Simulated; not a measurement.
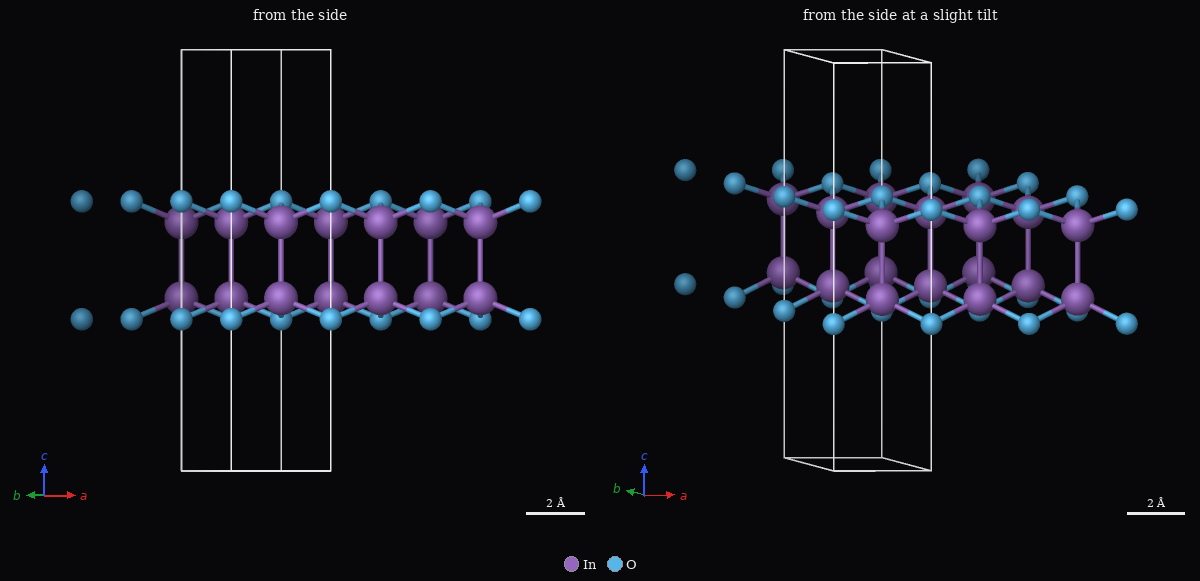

A ball-and-stick picture of a periodic slab, seen from the side and from the side at a slight tilt. The surface normal points up in side views; the box is the simulation cell. 3×3 cells are drawn in the plane, with atoms at the edges repeated.

The cell holds 2 In, 2 O.

Q: Are the two faces alike, and what ends them?

A: The top face ends in O, the bottom face in O. The two faces are alike.

Q: What is the thickness of the slab?

A: About 4.1 Å from the lowest to the highest atom, with about 11 Å of vacuum to the next image.

Q: Name the atomic layers in order from the top face down.

A: Four planes: O / In / In / O.

Q: How are the atoms bonded?

A: Each In atom has three O and one In in a distorted tetrahedral arrangement (about 2.1 Å to O, 2.6 Å to In) around it. The neighbours of O are three In in a trigonal pyramidal arrangement at about 2.1 Å. The bonds build InO layers parallel to the surface.

The structure comes from a structure listed in the Materials Project. The cell was then strained or its atoms displaced on purpose. The program was used for an electronic-structure calculation on it.

At this level of theory the run's own cell isn't at rest (forces up to 1.0 eV/Å), so its distances can differ from those at equilibrium, the more so the softer the solid.

Time and hardware: the PBEsol single point behind this (4 atoms in its input) took 18 s (wall time) on one thread of Intel Xeon Platinum 8259CL (Skylake/Cascade Lake), with a peak memory of 0.45 GiB. Launch command: `dft run input.yaml --threads 1 --pin off --max-ram 2560MiB --backend cpu --events-out ev --progress --plain --runs-dir out`. The host was shared, and the program was a development build.
